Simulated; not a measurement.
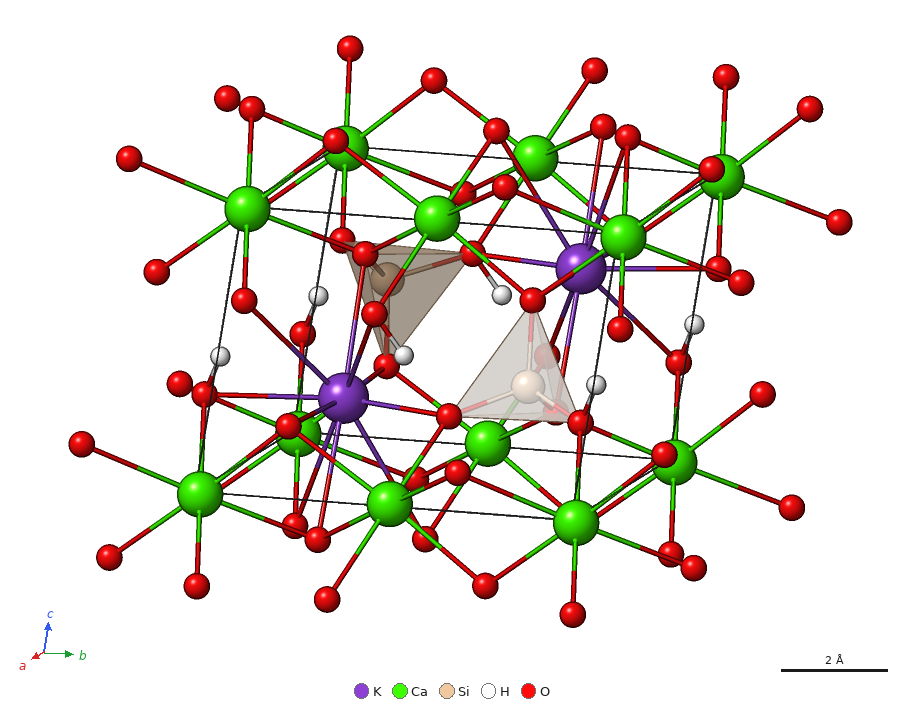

Polyhedral drawing of the structure, looking slightly off an axis. The conventional unit cell is drawn as a box. Some atoms of the next cells are drawn as well. Cell: a = 5.608 Å, b = 7.539 Å, c = 5.656 Å, α = 90.00°, β = 118.60°, γ = 90.00°.

Its composition is KCaSiHO4. Space group: P2_1 (No. 4). Lattice: primitive monoclinic. With Z = 2, the cell contains 2 K, 2 Ca, 2 Si, 2 H, 8 O.

It derives from a structure listed in the Materials Project. Earlier steps of the study may have refined or changed the cell and positions. It was the input of a calculation with the program.

At this level of theory the cell isn't at rest (stretched, at -4 GPa), so its distances can differ from those at equilibrium, the more so the softer the solid.

Cost: the run behind this (16 atoms in its input) needed 29 s on one thread of AMD EPYC 9R45 (Zen 5), with a peak memory of 1.1 GiB. The host was shared, so the time is rough. The program was a development build.
